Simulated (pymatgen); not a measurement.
# Which structure gives this powder pattern?

A compound of barium and fluorine in the ratio 1 : 2, with a density of 4.89 g/cm³, gives this powder pattern with Mo Kα radiation (0.7107 Å). What is its structure?

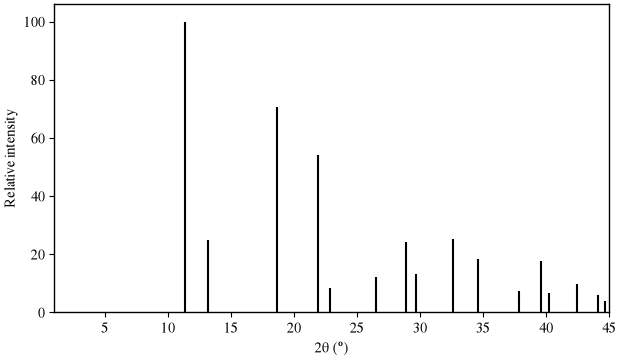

## Solution

1. With Mo Kα radiation (0.7107 Å) the first seven lines stand at 2θ = 11.39°, 13.16°, 18.66°, 21.92°, 22.90°, 26.51° and 28.93°. Their sin² θ stand to each other as 3, 4, 8, 11, 12, 16 and 19, sums of three squares. Only lines with all indices odd or all even occur, so the lattice is face-centred cubic, with a = 6.200 Å.
2. A formula unit weighs 175.3 g/mol. With the density of 4.89 g/cm³ the cell holds ρa³N_A/M = 4.00 of them, so four.
3. The four barium atoms take the points of the face-centred lattice. Eight fluorine atoms fit where a cubic cell has eight equal places of high symmetry, at the quarters of its diagonals.

BaF₂ has the fluorite structure, space group Fm3̄m, a = 6.200 Å. Each fluorine atom has four barium neighbours at √3a/4 = 2.68 Å. (The pattern is a simulation.)

Run time: 2.8 s on 1 thread of Arm Neoverse N1, shared host (pymatgen, X-ray powder pattern, BaF2).
